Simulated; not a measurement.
**B2H2 (triplet): correlated methods under varied settings at distance B1–B2 = 1.237 Å**

What do other methods and options give for B2H2 (triplet) at this geometry, and how long do they take?

Program: an electronic-structure code, Gaussian basis. Level of theory: the settings change from run to run. These are calculated values, not measurements.

11 further runs of the same task are left out: 10 that didn't finish, 1 set aside as unsound or not needed.

**1. The geometry**

The geometry derives from a PBE0/def2-TZVP stationary point (not a proven minimum). One bond is set to the value named and the two fragments are kept rigid.

4 atoms, charge 0, spin multiplicity 3.

Atoms are counted from 1 here; the program's logs count them from 0.

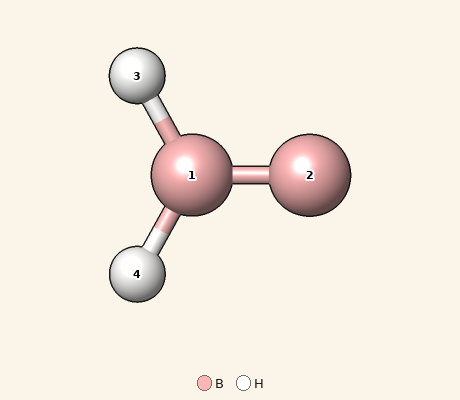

The geometry (boron pink, hydrogen white); atoms are numbered from 1 in the order of the file.

**2. NEVPT2(2,6)/6-31G**

Input file in.yaml:

```yaml
crystal:
  periodic: [false, false, false]
  atoms:
    - {symbol: B, position_ang: [0.000000, 0.000000, 0.516430]}
    - {symbol: B, position_ang: [0.000000, 0.000000, -0.720570]}
    - {symbol: H, position_ang: [0.000000, 1.047868, 1.094792]}
    - {symbol: H, position_ang: [0.000000, -1.047868, 1.094792]}
basis:
  gaussian: {orbitals: 6-31G}
magnetization: {spin_polarized: false, initial_magnetization: 2}
correlation: {method: sc_nevpt2, electrons: outside_noble_gas, active_space: {window: {electrons: 2, orbitals: 6}}}
```

On the command line:

```
> dft run in.yaml --threads 1 --pin off --events-out ev --progress --plain --max-ram 2393MiB
```

The program printed:

```text
Functional definition: HF
  name "HF"
  cite "Fock, Z. Phys. 61, 126 (1930) doi:10.1007/BF01340294"
  parent pbe
  exchange = exact_x
  correlation = 0
316 factors; integrals over basis functions are off by at most 2.5e-4 eV
mean field evaluation 1: about -1366.2491 eV, gradient 1.2e1 eV
mean field evaluation 2: about -1366.2568 eV, gradient 1.2e1 eV
mean field evaluation 4: about -1367.4707 eV, gradient 1.4e0 eV
mean field evaluation 8: about -1367.5203 eV, gradient 4.5e-4 eV
mean field -1367.52034478 eV, -50.2554457320 hartree, gradient 1.8e-6 eV, S^2 2.000000; 0 other end points of the search recorded, 0 dependent functions left out
reference -1367.52034478 eV, -50.2554457320 hartree; 7, 5 occupied and 15, 17 virtual orbitals, 316 factors
state -1367.58512999 eV, -50.2578265446 hartree
state -1367.58512999 eV, -50.2578265446 hartree; corrected -1369.59432760 eV, -50.3316631949 hartree
WARN: 2 active orbitals are nearly empty or full. The corrections depend on them more than the energy does, and are more stable in an active space without them
Total energy: -1369.59432760 eV, -50.3316631949 hartree
```

Run time: 0.39 s. Hardware: 1 thread of Arm Neoverse V1, shared host.

From the report: 12 determinants; active occupations 1.00, 1.00, 0.00, 0.00, 0.00, 0.00. The report marks this result as in doubt.

**3. MP2 on UHF/cc-pVDZ**

Input file in.yaml:

```yaml
crystal:
  periodic: [false, false, false]
  atoms:
    - {symbol: B, position_ang: [0.000000, 0.000000, 0.516430]}
    - {symbol: B, position_ang: [0.000000, 0.000000, -0.720570]}
    - {symbol: H, position_ang: [0.000000, 1.047868, 1.094792]}
    - {symbol: H, position_ang: [0.000000, -1.047868, 1.094792]}
basis:
  gaussian: {orbitals: cc-pVDZ}
magnetization: {spin_polarized: true, initial_magnetization: 2}
correlation: {method: mp2, electrons: all}
```

Launched as before.

The program printed:

```text
Functional definition: HF
  name "HF"
  cite "Fock, Z. Phys. 61, 126 (1930) doi:10.1007/BF01340294"
  parent pbe
  exchange = exact_x
  correlation = 0
350 factors; integrals over basis functions are off by at most 6.1e-4 eV
mean field evaluation 1: about -1366.6805 eV, gradient 1.1e1 eV
mean field evaluation 2: about -1366.6825 eV, gradient 1.1e1 eV
mean field evaluation 4: about -1367.9212 eV, gradient 1.8e0 eV
mean field evaluation 8: about -1368.0392 eV, gradient 4.1e-2 eV
mean field -1368.03921012 eV, -50.2745136816 hartree, gradient 2.6e-6 eV, S^2 2.008411; 0 other end points of the search recorded, 0 dependent functions left out
reference -1368.03921012 eV, -50.2745136816 hartree; 7, 5 occupied and 31, 33 virtual orbitals, 350 factors
second order -3.41858202 eV of doubles, -0.00000000 eV of singles
Total energy: -1371.45779214 eV, -50.4001442536 hartree
```

It took 0.15 s on 1 thread of Arm Neoverse V1, shared host.

From the report: ⟨S²⟩ of the determinant 2.008 (pure triplet: 2.00).

**4. CISD/6-31G**

in.yaml, as its differences from that of step 3:

```diff
@@ -8,4 +8,6 @@
 basis:
-  gaussian: {orbitals: cc-pVDZ}
-magnetization: {spin_polarized: true, initial_magnetization: 2}
-correlation: {method: mp2, electrons: all}
+  gaussian: {orbitals: 6-31G}
+magnetization: {spin_polarized: false, initial_magnetization: 2}
+correlation: {active_space: {ras: {orbitals: [3, 2, 15], electrons: 8, max_holes: 2, max_particles: 2}, fixed_orbitals: true}}
+accuracy: high
+output: {forces: true}
```

Launched as before.

The program printed, cut to the lines that bear on the results:

```text
Functional definition: HF
  name "HF"
  cite "Fock, Z. Phys. 61, 126 (1930) doi:10.1007/BF01340294"
  parent pbe
[...]
534 factors; integrals over basis functions are off by at most 3.1e-9 eV
[...]
mean field -1367.52038045 eV, -50.2554470429 hartree, gradient 1.5e-8 eV, S^2 2.000000; 0 other end points of the search recorded, 0 dependent functions left out
reference -1367.52038045 eV, -50.2554470429 hartree; 7, 5 occupied and 15, 17 virtual orbitals, 534 factors
state -1370.13023559 eV, -50.3513574503 hartree
[...]
Total energy: -1370.13023559 eV, -50.3513574503 hartree
Atom 0 at     0.000000     0.000000     0.516430 Å, force    -0.000000    -0.000000    21.570133 eV/Å
Atom 1 at     0.000000     0.000000    -0.720570 Å, force     0.000000     0.000000   -22.396826 eV/Å
Atom 2 at     0.000000     1.047868     1.094792 Å, force    -0.000000    -0.073346     0.413346 eV/Å
Atom 3 at     0.000000    -1.047868     1.094792 Å, force     0.000000     0.073346     0.413346 eV/Å
Dipole moment:     0.000000     0.000000    -0.106147 e Å
```

Wall time 0.96 s (1 thread of Arm Neoverse V1, shared host).

From the report: 5,142 determinants.

**5. NEVPT4(SD)(8,7)/6-31G**

in.yaml, as its differences from that of step 4:

```diff
@@ -10,4 +10,2 @@
 magnetization: {spin_polarized: false, initial_magnetization: 2}
-correlation: {active_space: {ras: {orbitals: [3, 2, 15], electrons: 8, max_holes: 2, max_particles: 2}, fixed_orbitals: true}}
-accuracy: high
-output: {forces: true}
+correlation: {method: fic_nevpt4_sd, electrons: all, active_space: {window: {electrons: 8, orbitals: 7}}}
```

Launched as before.

The program printed:

```text
Functional definition: HF
  name "HF"
  cite "Fock, Z. Phys. 61, 126 (1930) doi:10.1007/BF01340294"
  parent pbe
  exchange = exact_x
  correlation = 0
316 factors; integrals over basis functions are off by at most 2.5e-4 eV
mean field evaluation 1: about -1366.2491 eV, gradient 1.2e1 eV
mean field evaluation 2: about -1366.2568 eV, gradient 1.2e1 eV
mean field evaluation 4: about -1367.4707 eV, gradient 1.4e0 eV
mean field evaluation 8: about -1367.5203 eV, gradient 4.5e-4 eV
mean field -1367.52034478 eV, -50.2554457320 hartree, gradient 1.8e-6 eV, S^2 2.000000; 0 other end points of the search recorded, 0 dependent functions left out
reference -1367.52034478 eV, -50.2554457320 hartree; 7, 5 occupied and 15, 17 virtual orbitals, 316 factors
state -1368.41458034 eV, -50.2883082827 hartree
state -1368.41458034 eV, -50.2883082827 hartree; corrected -1370.21330218 eV, -50.3544100912 hartree
Total energy: -1370.21330218 eV, -50.3544100912 hartree
```

Wall time 2 s (1 thread of Arm Neoverse V1, shared host).

From the report: 304 determinants; active occupations 2.00, 1.98, 1.98, 1.00, 1.00, 0.03, 0.02.

**6. NEVPT2(2,8)/6-31G**

in.yaml, as its differences from that of step 5:

```diff
@@ -10,2 +10,3 @@
 magnetization: {spin_polarized: false, initial_magnetization: 2}
-correlation: {method: fic_nevpt4_sd, electrons: all, active_space: {window: {electrons: 8, orbitals: 7}}}
+correlation: {method: sc_nevpt2, electrons: outside_noble_gas, active_space: {window: {electrons: 2, orbitals: 8}}}
+scf: {lower_state_search: light}
```

Same command.

The program printed:

```text
Functional definition: HF
  name "HF"
  cite "Fock, Z. Phys. 61, 126 (1930) doi:10.1007/BF01340294"
  parent pbe
  exchange = exact_x
  correlation = 0
316 factors; integrals over basis functions are off by at most 2.5e-4 eV
mean field evaluation 1: about -1366.2491 eV, gradient 1.2e1 eV
mean field evaluation 2: about -1366.2568 eV, gradient 1.2e1 eV
mean field evaluation 4: about -1367.4707 eV, gradient 1.4e0 eV
mean field evaluation 8: about -1367.5203 eV, gradient 4.5e-4 eV
mean field -1367.52034478 eV, -50.2554457320 hartree, gradient 1.8e-6 eV, S^2 2.000000; 0 other end points of the search recorded, 0 dependent functions left out
reference -1367.52034478 eV, -50.2554457320 hartree; 7, 5 occupied and 15, 17 virtual orbitals, 316 factors
state -1367.60769759 eV, -50.2586558886 hartree
state -1367.60769759 eV, -50.2586558886 hartree; corrected -1369.58968539 eV, -50.3314925970 hartree
WARN: 2 active orbitals are nearly empty or full. The corrections depend on them more than the energy does, and are more stable in an active space without them
Total energy: -1369.58968539 eV, -50.3314925970 hartree
```

Wall time 1.4 s (1 thread of Arm Neoverse V1, shared host).

From the report: 32 determinants; active occupations 1.00, 1.00, 0.00, 0.00, 0.00, 0.00, 0.00, 0.00. The report marks this result as in doubt.

**7. CCSD on ROHF/def2-mTZVP**

Input file in.yaml:

```yaml
crystal:
  periodic: [false, false, false]
  atoms:
    - {symbol: B, position_ang: [0.000000, 0.000000, 0.516430]}
    - {symbol: B, position_ang: [0.000000, 0.000000, -0.720570]}
    - {symbol: H, position_ang: [0.000000, 1.047868, 1.094792]}
    - {symbol: H, position_ang: [0.000000, -1.047868, 1.094792]}
basis:
  gaussian: {orbitals: def2-mTZVP}
magnetization: {spin_polarized: false, initial_magnetization: 2}
hamiltonian: {pseudopotentials: {relativity: none}}
correlation: {method: ccsd, electrons: all}
scf: {lower_state_search: full}
output: {forces: true}
```

Launched as before.

The program printed, cut to the lines that bear on the results:

```text
Functional definition: HF
  name "HF"
  cite "Fock, Z. Phys. 61, 126 (1930) doi:10.1007/BF01340294"
  parent pbe
[...]
423 factors; integrals over basis functions are off by at most 9.3e-4 eV
[...]
mean field -1368.45509781 eV, -50.2897972723 hartree, gradient 2.7e-6 eV, S^2 2.000000; 6 other end points of the search recorded, 0 dependent functions left out
determinant -1368.45509781 eV, -50.2897972723 hartree, with singles and doubles -1373.43440045 eV, -50.4727832691 hartree
determinant -1365.35787732 eV, -50.1759765188 hartree, with singles and doubles -1370.04690039 eV, -50.3482949381 hartree
reference -1368.45509781 eV, -50.2897972723 hartree; 7, 5 occupied and 37, 39 virtual orbitals, 423 factors
second order -4.14857535 eV of doubles, -0.03492521 eV of singles
cycle   1  -4.97116240 eV  change   -2.6e-1 eV  update   2.1e-2
[...]
cycle  11  -4.99674298 eV  change   -7.6e-8 eV  update   8.5e-7
[...]
Total energy: -1373.45184079 eV, -50.4734241899 hartree
Atom 0 at     0.000000     0.000000     0.516430 Å, force     0.000000    -0.000000    19.613936 eV/Å
Atom 1 at     0.000000     0.000000    -0.720570 Å, force     0.000000     0.000000   -20.044402 eV/Å
Atom 2 at     0.000000     1.047868     1.094792 Å, force    -0.000000    -0.244220     0.215233 eV/Å
Atom 3 at     0.000000    -1.047868     1.094792 Å, force    -0.000000     0.244220     0.215233 eV/Å
Dipole moment:    -0.000000    -0.000000    -0.074279 e Å
```

It took 3.4 s on 1 thread of Arm Neoverse V1, shared host.

From the report: correlation -4.9967 eV; T1 0.024; largest double amplitude 0.04.

**8. All runs side by side**

Where basis and cores are those of an earlier FCI/6-31G run (-1370.3181 eV), and the state is the same kind, the miss against it is given. † marks a result that the program doubts.

```csv
level,correlated,functions,energy (eV),from FCI (meV),time
"NEVPT2(2,6)/6-31G †",outside noble gas,22,-1369.5943,723.8,0.39 s
MP2 on UHF/cc-pVDZ,all,38,-1371.4578,,0.15 s
CISD/6-31G,outside noble gas,22,-1370.1302,187.9,0.96 s
"NEVPT4(SD)(8,7)/6-31G",all,22,-1370.2133,,2 s
"NEVPT2(2,8)/6-31G †",outside noble gas,22,-1369.5897,728.4,1.4 s
CCSD on ROHF/def2-mTZVP,all,44,-1373.4518,,3.4 s
```

**9. What came out**

| quantity | value |
| --- | --- |
| runs | 6 |
| quickest | MP2 on UHF/cc-pVDZ, 0.15 s |
| slowest | CCSD on ROHF/def2-mTZVP, 3.4 s |

What this shows: Total energies in different bases, with other cores or another treatment of relativity can't be set against each other. CCSD on ROHF/def2-mTZVP took 23 times as long as MP2 on UHF/cc-pVDZ; the jobs differ in more than the method. Among the correlated runs with a miss given, it spans +188 to +728 meV.
